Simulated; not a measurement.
# Charge state +1 of H_i (antibonding, by N) in GaN (P6_3mc)

Aim: the structure, spin and electronic states of H_i (antibonding, by N) in GaN (P6_3mc) with charge +1. The model is a cell of 72 host atoms with 1 H put in.

Calculated with an electronic-structure code; plane-wave PAW DFT, r2SCAN and PBEsol; relaxation and single points of a defect supercell at fixed charge in a uniform background.

## 1. The starting structure

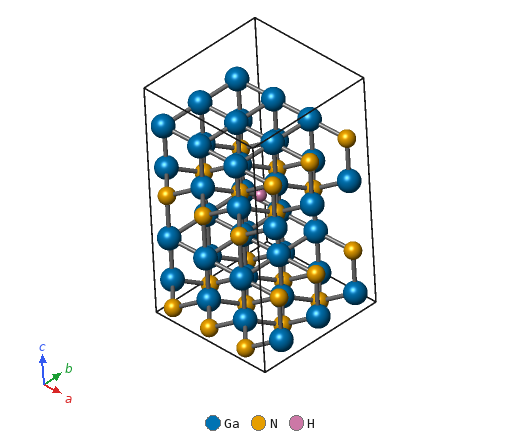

Start, viewed slightly off an axis; gallium blue, nitrogen orange, hydrogen pink. Some periodic images of atoms are drawn too.

The cell holds 73 atoms: 36 Ga, 36 N and 1 H. Cell: a = 9.550 Å, b = 9.550 Å, c = 10.368 Å, α = 90.0°, β = 90.0°, γ = 120.0°. It derives from GaN (space group P6_3mc). Nearest the centre at fractional (0.614, 0.562, 0.405): H73 at 0.00 Å, N35 at 1.03 Å, Ga58 at 1.87 Å, Ga34 at 1.87 Å, Ga33 at 1.89 Å, N67 at 2.42 Å, N43 at 2.42 Å, N60 at 2.76 Å. The cell carries charge +1.

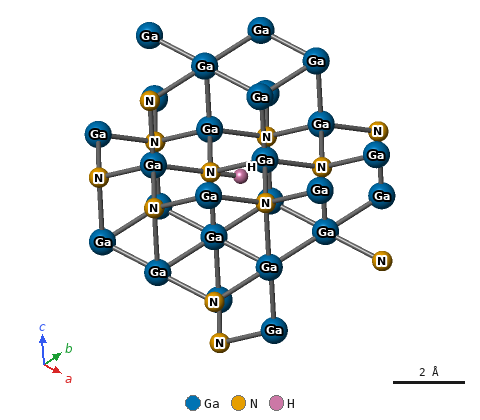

The atoms within 5 Å of the centre.

Coordinates:

```xyz
73
Lattice="9.5498 0.0000 0.0000 -4.7749 8.2704 0.0000 0.0000 0.0000 10.3677" Properties=species:S:1:pos:R:3 pbc="T T T"
Ga    1.5916    0.9189    2.5873
Ga    0.0000    1.8379    5.1792
N     1.5916    0.9189    4.5405
N     0.0000    1.8379    1.9486
Ga    1.5916    0.9189    7.7711
Ga    0.0000    1.8379   10.3630
N     1.5916    0.9189    9.7243
N     0.0000    1.8379    7.1324
Ga    0.0000    3.6757    2.5873
Ga   -1.5916    4.5947    5.1792
N     0.0000    3.6757    4.5405
N    -1.5916    4.5947    1.9486
Ga    0.0000    3.6757    7.7711
Ga   -1.5916    4.5947   10.3630
N     0.0000    3.6757    9.7243
N    -1.5916    4.5947    7.1324
Ga   -1.5916    6.4325    2.5873
Ga   -3.1833    7.3515    5.1792
N    -1.5916    6.4325    4.5405
N    -3.1833    7.3515    1.9486
Ga   -1.5916    6.4325    7.7711
Ga   -3.1833    7.3515   10.3630
N    -1.5916    6.4325    9.7243
N    -3.1833    7.3515    7.1324
Ga    4.7749    0.9189    2.5873
Ga    3.1833    1.8379    5.1792
N     4.7749    0.9189    4.5405
N     3.1833    1.8379    1.9486
Ga    4.7749    0.9189    7.7711
Ga    3.1833    1.8379   10.3630
N     4.7749    0.9189    9.7243
N     3.1833    1.8379    7.1324
Ga    3.1833    3.6757    2.5873
Ga    1.5916    4.5947    5.1792
N     3.1833    3.6757    4.5405
N     1.5916    4.5947    1.9486
Ga    3.1833    3.6757    7.7711
Ga    1.5916    4.5947   10.3630
N     3.1833    3.6757    9.7243
N     1.5916    4.5947    7.1324
Ga    1.5916    6.4325    2.5873
Ga    0.0000    7.3515    5.1792
N     1.5916    6.4325    4.5405
N     0.0000    7.3515    1.9486
Ga    1.5916    6.4325    7.7711
Ga    0.0000    7.3515   10.3630
N     1.5916    6.4325    9.7243
N     0.0000    7.3515    7.1324
Ga    7.9582    0.9189    2.5873
Ga    6.3665    1.8379    5.1792
N     7.9582    0.9189    4.5405
N     6.3665    1.8379    1.9486
Ga    7.9582    0.9189    7.7711
Ga    6.3665    1.8379   10.3630
N     7.9582    0.9189    9.7243
N     6.3665    1.8379    7.1324
Ga    6.3665    3.6757    2.5873
Ga    4.7749    4.5947    5.1792
N     6.3665    3.6757    4.5405
N     4.7749    4.5947    1.9486
Ga    6.3665    3.6757    7.7711
Ga    4.7749    4.5947   10.3630
N     6.3665    3.6757    9.7243
N     4.7749    4.5947    7.1324
Ga    4.7749    6.4325    2.5873
Ga    3.1833    7.3515    5.1792
N     4.7749    6.4325    4.5405
N     3.1833    7.3515    1.9486
Ga    4.7749    6.4325    7.7711
Ga    3.1833    7.3515   10.3630
N     4.7749    6.4325    9.7243
N     3.1833    7.3515    7.1324
H     3.1833    4.6470    4.2032
```

The host's dielectric constants go in as inputs: (5.83, 5.83, 6.02) for the electrons alone, (10.10, 10.10, 11.19) with the ions, computed on the host (DFPT, PBEsol, on the r2SCAN cell), and a cell off the functional's own equilibrium shifts the ionic part.

The cell's shortest repeat is 9.5 Å.

## 2. Relaxation, r2SCAN

Random displacements of about 0.05 Å break the site symmetry at the start, so that the relaxation can reach a distorted minimum if there is one. Forces are taken at one point at (¼, ¼, ¼). The cell holds 1 electron fewer than the neutral one, with a uniform background that keeps it neutral on the whole.

qp1.relax/input.yaml

```yaml
crystal:
  lattice:
    - [3.18327254, 0.0, 0.0]
    - [-1.59163627, 2.75679489, 0.0]
    - [0.0, 0.0, 5.18383161]
  atoms:
    - { symbol: Ga, position: [0.66666667, 0.33333333, 0.49910624] }
    - { symbol: Ga, position: [0.33333333, 0.66666667, 0.99910624] }
    - { symbol: "N", position: [0.66666667, 0.33333333, 0.87589376] }
    - { symbol: "N", position: [0.33333333, 0.66666667, 0.37589376] }
  supercell: [3, 3, 2]
  defects:
    - { interstitial: { symbol: H, position: [0.614274, 0.561881, 0.405413] } }
total_charge: 1
basis:
  ecutwfc: 500
  xc_grid: 2
hamiltonian:
  xc: r2scan
  pseudopotentials: { kind: paw, paw: { folder: soft_1 } }
kpoints:
  mp_grid: { grid: [1, 1, 1], shift: [0.25, 0.25, 0.25] }
scf:
  occupations: { method: fixed }
  max_iter: 80
output:
  forces: true
  charged_corrections: { epsilon: [5.83, 5.83, 6.02], static_epsilon: [10.1, 10.1, 11.19] }
relax:
  f_tol: 0.02
  max_steps: 80
  random_displacement: { amplitude: 0.05, seed: 4130 }
checkpoint:
  write: "../qp1.relax.run"
  compress: false
  write_wavefunctions: true
  write_every: 100000
```

Launch:

```sh
> dft run input.yaml --threads 4 --pin off --max-ram 15073MiB --backend cpu --events-out ev --progress --plain --runs-dir out
```

Numbers of over 12 decimals in the logs are rounded to 6 here.

The log of the run:

```text
[... repeated set-up lines and file paths are left out, and long positions are rounded to six places ...]
Engine: dft, aarch64-unknown-linux-gnu
Pseudopotentials: kind: paw
Pseudopotential: Ga, paw, valence charge 13, recommended cutoff 500 eV (meta_gga), soft_1/Ga.paw
Pseudopotential: N, paw, valence charge 5, recommended cutoff 500 eV (meta_gga), soft_1/N.paw
Pseudopotential: H, paw, valence charge 1, recommended cutoff 500 eV (meta_gga), soft_1/H.paw
Functional definition: r2SCAN
  parameter k0 = 0.174
  parameter k1 = 0.065
  parameter a1 = 4.9479
  exchange = r2scan_x(k0 = k0, k1 = k1, a1 = a1)
  correlation = r2scan_c
Crystal: 73 atoms, lattice volume = 818.845 Å³
Basis set: ecut = 500 eV, 20899 PW (Γ), exchange–correlation on 144×144×160 points (8 copies of the dense FFT grid, shifted against one another)
Bands: 397, of which v1, the nominal top of the filled ones, is band 324 counted from 1 (323 counted from 0)
Symmetry: 1 space group operations
k-points: 1
Non-local potential: Ga, projectors of the file, l = 0: 2, l = 1: 2, l = 2: 3, l = 3: 1
Non-local potential: N, projectors of the file, l = 0: 2, l = 1: 2, l = 2: 1
Non-local potential: H, projectors of the file, l = 0: 2, l = 1: 1
PAW form: soft (Blöchl's): semilocal exchange-correlation on the pseudo side does not see the compensation charge
PAW frozen core: Ga, regenerated for the run's functional (the file was generated under x = pbe(κ = 0.804, μ = 0.219515), c = pbe(β = 0.066725))
PAW frozen core: N, regenerated for the run's functional (the file was generated under x = pbe(κ = 0.804, μ = 0.219515), c = pbe(β = 0.066725))
PAW one-centre angular grid: Ga, 590 points (default); XC on 160 Gauss nodes
PAW one-centre angular grid: N, 302 points (default); XC on 160 Gauss nodes
PAW one-centre angular grid: H, 302 points (default); XC on 160 Gauss nodes
Initial density: superposition of atomic densities (chi_scale 0.1, normalization cell, long waves kept (reshape's long-wave potential 0.05 eV rms))
Initial wavefunctions: pseudopotential atomic-orbital guess
Functional: x = r2scan, c = r2scan; τ floored in thin density (d = 2e-4 eV/Å³)
SCF iter   1: F=—  HF=-150394.106272 eV  |F-HF|=—  |Δ(HF+E_count)|=         —  Δρ=1.21e-1  dr2=9.41e1  dr2_τ=1.04e1  ethr=3.10e-3  ⟨swp⟩=4.0  Hψ=1030  notcnv=0  defer=69
preconditioner: auto → Resta (q_TF=auto, 2.624 Å⁻¹)  ε∞=4.3  [insulator: Δε(μ)=4.396 eV  Ē_g=18.062 eV  n_scr=236 (ndim 8)  ℏωp=33.0 eV  f_vac=0.000  ε∞_Penn≈4.3]
SCF iter   2: F=—  HF=-150373.389646 eV  |F-HF|=—  |Δ(HF+E_count)|=    2.07e1  Δρ=5.32e-2  dr2=1.31e1  dr2_τ=1.36e0  ethr=3.10e-3  ⟨swp⟩=3.0  Hψ=764  notcnv=0  defer=71
SCF iter   3: F=—  HF=-150374.372211 eV  |F-HF|=—  |Δ(HF+E_count)|=   9.83e-1  Δρ=1.82e-2  dr2=2.11e0  dr2_τ=1.44e-1  ethr=2.02e-3  ⟨swp⟩=2.0  Hψ=436  notcnv=0  defer=69
SCF iter   4: F=—  HF=-150374.237663 eV  |F-HF|=—  |Δ(HF+E_count)|=   1.35e-1  Δρ=4.11e-3  dr2=8.98e-2  dr2_τ=5.98e-3  ethr=3.26e-4  ⟨swp⟩=4.0  Hψ=657  notcnv=0  defer=71
SCF iter   5: F=—  HF=-150374.290700 eV  |F-HF|=—  |Δ(HF+E_count)|=   5.30e-2  Δρ=2.19e-3  dr2=3.63e-2  dr2_τ=5.21e-3  ethr=1.39e-5  ⟨swp⟩=3.0  Hψ=868  notcnv=0  defer=71
SCF iter   6: F=—  HF=-150374.279612 eV  |F-HF|=—  |Δ(HF+E_count)|=   1.11e-2  Δρ=3.82e-4  dr2=1.23e-3  dr2_τ=5.90e-5  ethr=5.60e-6  ⟨swp⟩=3.0  Hψ=766  notcnv=0  defer=71
SCF iter   7: F=—  HF=-150374.280403 eV  |F-HF|=—  |Δ(HF+E_count)|=   7.91e-4  Δρ=1.49e-4  dr2=1.23e-4  dr2_τ=1.57e-5  ethr=1.89e-7  ⟨swp⟩=3.0  Hψ=655  notcnv=0  defer=71
SCF iter   8: F=—  HF=-150374.280453 eV  |F-HF|=—  |Δ(HF+E_count)|=   5.05e-5  Δρ=6.61e-5  dr2=3.60e-5  dr2_τ=1.74e-6  ethr=1.90e-8  ⟨swp⟩=3.0  Hψ=655  notcnv=0  defer=71
SCF iter   9: F=-150374.280458 eV  HF=-150374.280460 eV  |F-HF|=2.32e-6  |Δ(HF+E_count)|=   7.14e-6  Δρ=2.28e-5  dr2=4.09e-6  dr2_τ=4.74e-7  ethr=1.54e-9  ⟨swp⟩=2.0  Hψ=1325  notcnv=0
SCF 1 converged in 9 iterations: F = -150374.280458 eV  dr2 = 4.09e-6
  greatest PAW one-centre occupation: 0.995 electrons in one spin orbital (limit 2), on the Ga atom at site 32 (counted from 0), in its partial waves of l = 2
relax step   1: F+E_penalty+E_count = -150374.28045815 eV  Δ(F+E_penalty+E_count) = +0.000e0 eV  max|allowed force component| = 4.262e0 eV/Å  Δτ_max = 0.0000 Å  (9 SCF iters, dr2 threshold 1.00e-5 eV, accepted)
[... the SCF cycles and remarks between the steps are left out from here to the last step ...]
relax step   2: F+E_penalty+E_count = -150376.59062905 eV  Δ(F+E_penalty+E_count) = -2.310e0 eV  max|allowed force component| = 1.496e0 eV/Å  Δτ_max = 0.1217 Å  (7 SCF iters, dr2 threshold 1.00e-4 eV, accepted)
relax step   3: F+E_penalty+E_count = -150377.15595649 eV  Δ(F+E_penalty+E_count) = -5.653e-1 eV  max|allowed force component| = 1.855e-1 eV/Å  Δτ_max = 0.0784 Å  (6 SCF iters, dr2 threshold 1.00e-4 eV, accepted)
relax step   4: F+E_penalty+E_count = -150377.17044318 eV  Δ(F+E_penalty+E_count) = -1.449e-2 eV  max|allowed force component| = 4.721e-2 eV/Å  Δτ_max = 0.0202 Å  (6 SCF iters, dr2 threshold 2.15e-6 eV, accepted)
SCF iter   1: F=—  HF=-150377.170213 eV  |F-HF|=—  |Δ(HF+E_count)|=         —  Δρ=3.99e-4  dr2=4.90e-4  dr2_τ=8.59e-4  ethr=7.16e-7  ⟨swp⟩=4.0  Hψ=893  notcnv=0  defer=71
SCF iter   2: F=—  HF=-150377.170553 eV  |F-HF|=—  |Δ(HF+E_count)|=   3.40e-4  Δρ=2.03e-4  dr2=1.09e-4  dr2_τ=2.50e-6  ethr=7.56e-8  ⟨swp⟩=2.0  Hψ=745  notcnv=0  defer=67
SCF iter   3: F=—  HF=-150377.170563 eV  |F-HF|=—  |Δ(HF+E_count)|=   1.00e-5  Δρ=3.37e-5  dr2=9.32e-6  dr2_τ=1.29e-6  ethr=1.69e-8  ⟨swp⟩=2.0  Hψ=654  notcnv=0  defer=67
SCF iter   4: F=—  HF=-150377.171074 eV  |F-HF|=—  |Δ(HF+E_count)|=   5.11e-4  Δρ=1.58e-5  dr2=1.79e-6  dr2_τ=2.92e-7  ethr=1.44e-9  ⟨swp⟩=3.0  Hψ=655  notcnv=0  defer=67
SCF iter   5: F=—  HF=-150377.171074 eV  |F-HF|=—  |Δ(HF+E_count)|=   1.70e-7  Δρ=5.85e-6  dr2=3.19e-7  dr2_τ=1.17e-8  ethr=2.76e-10  ⟨swp⟩=2.0  Hψ=654  notcnv=0  defer=67
SCF iter   6: F=-150377.171074 eV  HF=-150377.171074 eV  |F-HF|=3.37e-8  |Δ(HF+E_count)|=   2.26e-8  Δρ=2.32e-6  dr2=4.21e-8  dr2_τ=2.12e-9  ethr=1.54e-11  ⟨swp⟩=4.0  Hψ=1341  notcnv=0
SCF 5 converged in 6 iterations: F = -150377.171074 eV  dr2 = 4.21e-8
relax step   5: F+E_penalty+E_count = -150377.17107373 eV  Δ(F+E_penalty+E_count) = -6.305e-4 eV  max|allowed force component| = 1.934e-2 eV/Å  Δτ_max = 0.0030 Å  (6 SCF iters, accepted)
NSCF: frozen V_eff on 1 k-points
the band table was solved once a step of the walk had ended and its energy, with any forces and stress, was formed, with the checks that follow a solve (1506 applications of the Hamiltonian). They found nothing against the state; [...]
iter 1 solved again at ethr=6.48e-12 eV; its pass at ethr=3.10e-3 eV (dr2=4.20e-8 eV) is discarded
SCF iter   1: F=—  HF=-150377.171074 eV  |F-HF|=—  |Δ(HF+E_count)|=         —  Δρ=2.32e-6  dr2=4.21e-8  dr2_τ=2.12e-9  ethr=6.48e-12  ⟨swp⟩=1.0  Hψ=1103  notcnv=0
SCF iter   2: F=-150377.171074 eV  HF=-150377.171074 eV  |F-HF|=1.46e-10  |Δ(HF+E_count)|=   1.02e-8  Δρ=1.11e-6  dr2=1.18e-8  dr2_τ=4.73e-10  ethr=6.48e-12  ⟨swp⟩=4.0  Hψ=1057  notcnv=0
SCF 6 converged in 2 iterations: F = -150377.171074 eV  dr2 = 1.18e-8
NSCF: frozen V_eff on 1 k-points
the band table was solved once a step of the walk had ended and its energy, with any forces and stress, was formed, with the checks that follow a solve (1123 applications of the Hamiltonian). They found nothing against the state; [...]
SCF converged after 2 iterations
Free energy (F): -150377.171074 eV
Harris-Foulkes:  -150377.171074 eV  (|F-HF|=1.46e-10)
Internal energy: -150377.171074 eV  (E = F + TS)
E sigma→0 (E₀):  -150377.171074 eV
Fermi energy:    9.170506 eV
--- Per-component energies (eV) ---
  E_band       = -540.000046
  E_kinetic    = 8660.640372
  E_local      = -50973.359870  (includes V_loc(G=0)·N_el)
  E_nonlocal   = -1909.495404
  E_hartree    = 32363.873940
  E_xc         = -4171.930080
  E_vxc        = -5042.161654  (∫ρ·V_xc dr)
  E_paw        = -77092.001464  (= ΣΔE_a)
  E_vpaw       = -16278.040695  (= ΣTr[D̂ρ^β])
  E_aug_tail   = 0.000791  (compensation charges beyond the density's cutoff)
  E_vtau       = 274.669431  (kinetic-family band-sum trace: ∫τ·v_τ [+ j·A + Jᵃ·Aᵃ] dr)
  E_ewald      = -57230.324674
  E_core_change = -24.574685  (= ΣΔE_core)
  E_smearing   = -0.000000  (= −TS)
  E_closure    = -0.000000  (closes the sum)
  E_deformation_potential = 18.131175  (in the stress; not in F)
  Σ components = -150377.171074   (vs F -150377.171074, Δ=0.00e0)
--- Forces (eV/Å), atoms counted from 1 ---
  atom   1  Ga    -0.00016577    -0.00204650    -0.00427098
  atom   2  Ga    -0.00228126    -0.00232225     0.00187450
  [... 30 atoms left out ...]
  atom  33  Ga     0.00036520    -0.00488372     0.01369662
  atom  34  Ga    -0.00412351    -0.00568369     0.00267911
  atom  35  N      0.00612489     0.00255473    -0.01923518
  atom  36  N     -0.00343863    -0.00120274     0.00515863
  [... 6 atoms left out ...]
  atom  43  N      0.00174717     0.00136788    -0.00230612
  [... 14 atoms left out ...]
  atom  58  Ga    -0.00349953    -0.01430254    -0.00018680
  [... 1 atom left out ...]
  atom  60  N      0.00250305     0.00203130     0.00055004
  [... 5 atoms left out ...]
  atom  66  Ga     0.00030870    -0.00110199    -0.00281397
  atom  67  N     -0.00146523     0.00734683    -0.00125061
  [... 5 atoms left out ...]
  atom  73  H     -0.00207764     0.00781290     0.00955001
  max |Σ_I F_I| component: 8.26e-3 eV/Å
--- Charged-cell corrections in eV (Makov–Payne, q = +1.000 e, ε = [10.100, 10.100, 11.190]) ---
  F (periodic)     = -150377.171074  (uncorrected; the corrections below are reported, never added to it)
  E_corr1          = +0.209877  (monopole, q²α_M/2ε̄L, of the cell on which ε is isotropic)
  F Makov-Payne    = -150376.961197  (F + E_corr1; no measured alignment; for a localised charge, not one spread in a band: unchecked)
  no potential alignment in this run, which stands beside a crystal: run the host's input off dft write-host-input, and read the two finished runs by dft place-levels (neither reads a slab, a wire or a sheet, whose cell leaves a vacuum)
--- Band table (eV) ---
  k-point 0: bands = ["-8.1019", "-7.0766", "-6.9030", "-6.8737", [... 389 left out ...] "18.5588", "18.6523", "18.8489", "18.9542"]
--- Relaxed structure (5 steps of the walk, 5 accepted, 0 SCFs on fresh bases) ---
  F+E_penalty+E_count = -150377.17107373 eV   max|allowed force component| = 1.934e-2 eV/Å
  atoms:
    - { symbol: Ga, position: [0.219749, 0.109223, 0.248234] }
    - { symbol: Ga, position: [0.108408, 0.221687, 0.500419] }
    [... 30 atoms left out ...]
    - { symbol: Ga, position: [0.551948, 0.437379, 0.234549] }
    - { symbol: Ga, position: [0.431773, 0.558373, 0.507379] }
    - { symbol: N, position: [0.563622, 0.460747, 0.434622] }
    - { symbol: N, position: [0.443218, 0.553682, 0.187556] }
    [... 6 atoms left out ...]
    - { symbol: N, position: [0.553693, 0.776572, 0.438615] }
    [... 14 atoms left out ...]
    - { symbol: Ga, position: [0.792588, 0.558493, 0.507684] }
    [... 1 atom left out ...]
    - { symbol: N, position: [0.776972, 0.553817, 0.187450] }
    [... 5 atoms left out ...]
    - { symbol: Ga, position: [0.776858, 0.888844, 0.501163] }
    - { symbol: N, position: [0.887566, 0.776466, 0.438387] }
    [... 5 atoms left out ...]
    - { symbol: H, position: [0.623195, 0.578058, 0.400086] }
```

It took 2.4 min on 4 threads of Arm Neoverse V2, shared host; peak memory 2.8 GiB; 9.3 min of CPU time.

Step by step:

```csv
step,energy less that of the first step (eV),largest force component (eV/Å)
1,0.0000,4.2622
2,-2.3102,1.4961
3,-2.8755,0.1855
4,-2.8900,0.0472
5,-2.8906,0.0193
```

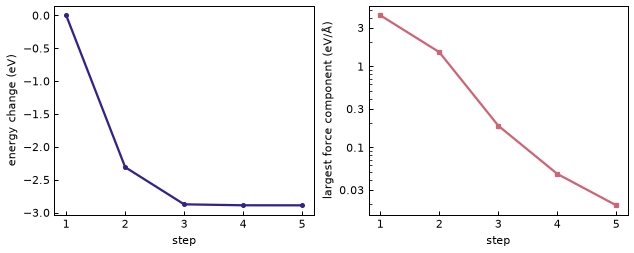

Energy and largest force along the relaxation.

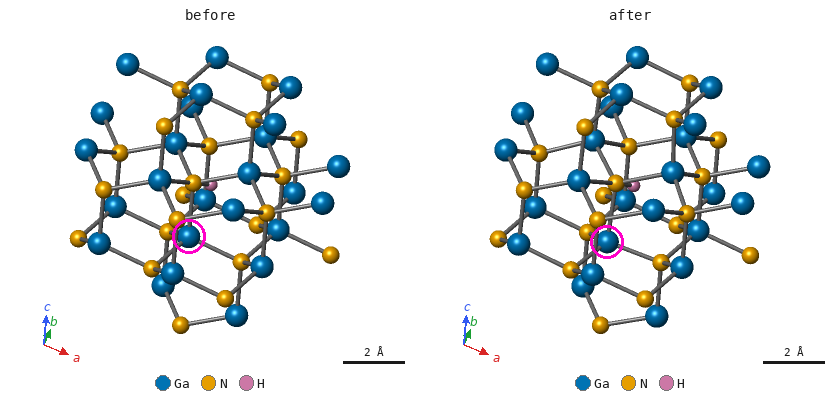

Before and after: the atoms that start within 5 Å of the centre. Ga33, which moves most, is ringed if it is among them.

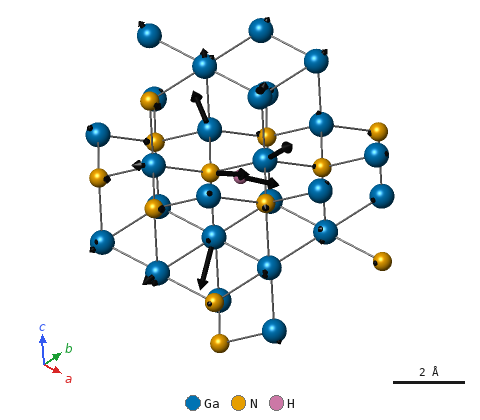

Displacements in the relaxation from the typed sites near the centre, exaggerated, the mean shift taken out; the longest in the cell stands for 0.17 Å.

The atoms that moved most (Å, from the sites as typed, ahead of the random displacement, the mean shift of all atoms taken out):

```csv
atom,dx,dy,dz,length
Ga33,0.004,-0.059,-0.156,0.167
Ga58,0.132,0.024,0.083,0.158
Ga34,-0.130,0.023,0.080,0.155
H73,0.012,0.133,-0.056,0.145
N35,0.003,0.134,-0.035,0.139
Ga26,-0.004,-0.052,0.011,0.054
N28,0.002,-0.049,-0.022,0.053
N64,0.016,0.002,0.036,0.040
```

The largest force component ends at 0.0193 eV/Å, within the tolerance of 0.02 eV/Å. The energy fell by 2.89 eV, counted from the randomly displaced start.

Neighbours of H73 at the end:

```csv
atom,distance (Å)
N35,1.034
Ga58,2.049
Ga34,2.067
Ga33,2.073
N67,2.310
N43,2.335
N60,2.722
N36,2.732
Ga65,2.771
Ga66,2.776
Ga41,2.781
```

(Part 1 of 2 ends here.)

[Logs are printed without paths, hosts, clocks, repeated set-up lines and the standing remarks that a program may print on its own settings, such as how far it seeks lower states.]

[Hosts, paths, dates, database ids (printed as entryN), source tags and the programs' standing remarks are cut or masked in the printed files.]

[A defect's name tells the site on which it was built; relaxed atoms can leave that site.]

[For some hosts the program warned that the k-mesh of the response run may be too coarse for force constants and the static dielectric constant; such warnings are not shown here.]
